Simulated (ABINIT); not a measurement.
# Electron bands of KMgH₃

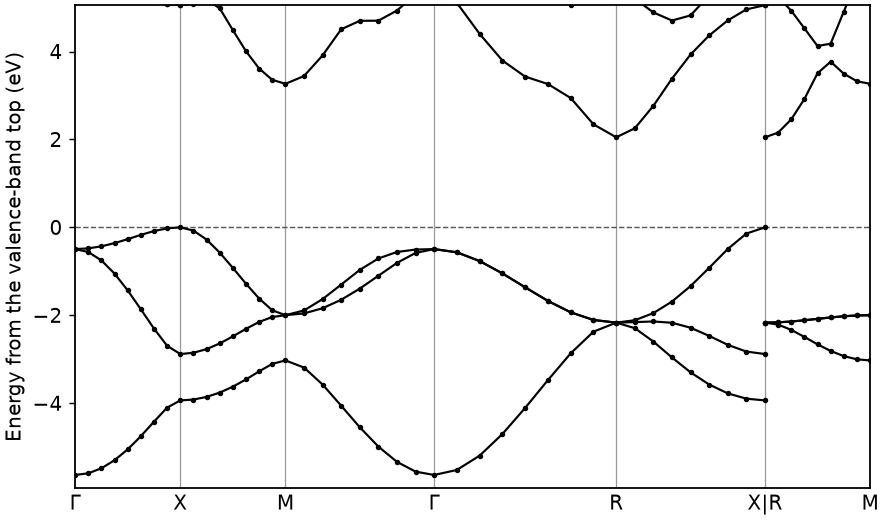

KMgH₃, cubic, space group Pm3̄m (No. 221), a = 4.025 Å. The plot shows bands taken from an LDA calculation by ABINIT (a plane-wave cutoff of 1034 eV). Dots are the computed points. Zero is the top of the valence band.

On the lines shown, the highest filled state is at X, the lowest empty one at R. That makes an indirect gap of 2.05 eV. Vertical transitions start at 4.22 eV, at R. The uppermost set of filled bands, three in number, spans 5.6 eV on these lines. Gaps from LDA tend to fall short of measured ones, often by a third or more.

| point | highest filled (eV) | lowest empty (eV) | difference (eV) |
| --- | --- | --- | --- |
| Γ | −0.49 | 5.49 | 5.98 |
| X | 0.00 | 5.05 | 5.05 |
| M | −2.00 | 3.27 | 5.26 |
| R | −2.17 | 2.05 | 4.22 |

Some of these levels lie outside the frame of the plot.

Measured cost of this study's runs, whether or not they are used above (ABINIT, LDA, KMgH3, 5 atoms, cutoff 38 Ha), all on 1 thread of Arm Neoverse V1, shared host:

| run | k-mesh | wall time |
| --- | --- | --- |
| SCF | 6×6×6 | 46 s |
| bands | – | 87 s |

Each time is that of one step. Some steps read the files of earlier runs, which need not all be listed here.
